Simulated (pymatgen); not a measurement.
# One pattern, four candidates

The powder pattern below belongs to one of these crystals of the rock salt type: KCl (a = 6.29 Å), TiC (a = 4.33 Å), NaCl (a = 5.64 Å) or PbS (a = 5.94 Å). It was simulated for Mo Kα radiation (0.7107 Å). Which one?

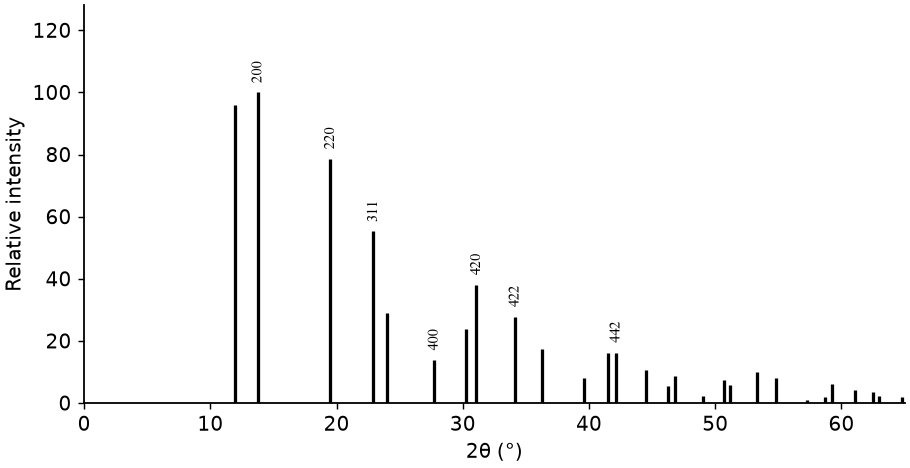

**Answer.** (420) stands at 2θ = 31.08°, so d = 0.7107 / (2 sin 15.540°) = 1.326 Å and a = d√20 = 5.93 Å. That is PbS.

Measured cost: 3.5 s on 1 thread of Arm Neoverse N1, shared host (pymatgen, X-ray powder pattern, PbS).
